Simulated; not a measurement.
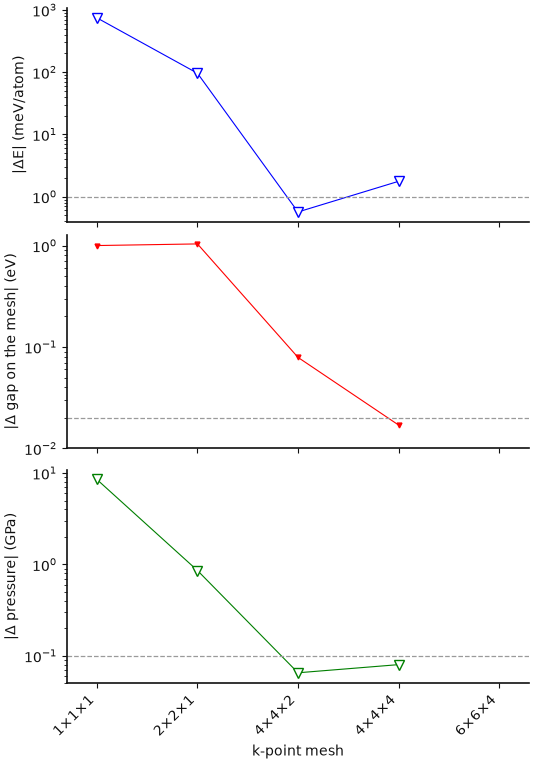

One cell, run at 5 values of the k-point mesh.
System: TlF (P1, 4 atoms in the cell).
Method: DFT PBE, scalar-relativistic, plane waves, PAW; cutoff 420 eV, Gaussian smearing of 0.02 eV.
ΔE is the free energy less its value at the densest setting, 6×6×4.
Dashed lines or grey bands mark the tolerance: 1 meV/atom, 0.02 eV and 0.1 GPa.
On logarithmic panels, open markers lie below the reference value and filled ones above.
The atoms sit off their equilibrium sites.

From which setting is the free energy converged to 1 meV/atom?

The free energy at the last setting but one, 4×4×4, is still more than 1 meV/atom from the densest setting's value, so the scan doesn't show it converged. The closer agreement at 4×4×2 is by chance. It is off by 740 meV/atom at 1×1×1, 0.57 meV/atom at 4×4×2 and 1.8 meV/atom at 4×4×4 (always below it). The system has a gap at this level.

How does the gap on the mesh behave (tolerance 0.02 eV)?

The gap on the mesh is within 0.02 eV of the densest setting's value from 4×4×4 on. It is off by 1 eV at 1×1×1, 1 eV at 2×2×1 and 0.079 eV at 4×4×2 (always above it).

How does the pressure behave (tolerance 0.1 GPa)?

The pressure is within 0.1 GPa of the densest setting's value from 4×4×2 on. It is off by 8.5 GPa at 1×1×1 and 0.86 GPa at 2×2×1 (always below it).

Cost: 5 timed runs behind this (PBE single point; inputs of 4 atoms) took 0.44 to 6.8 s of wall time each (median 1.8 s), on 2 threads (processor not recorded). The program was a development build.
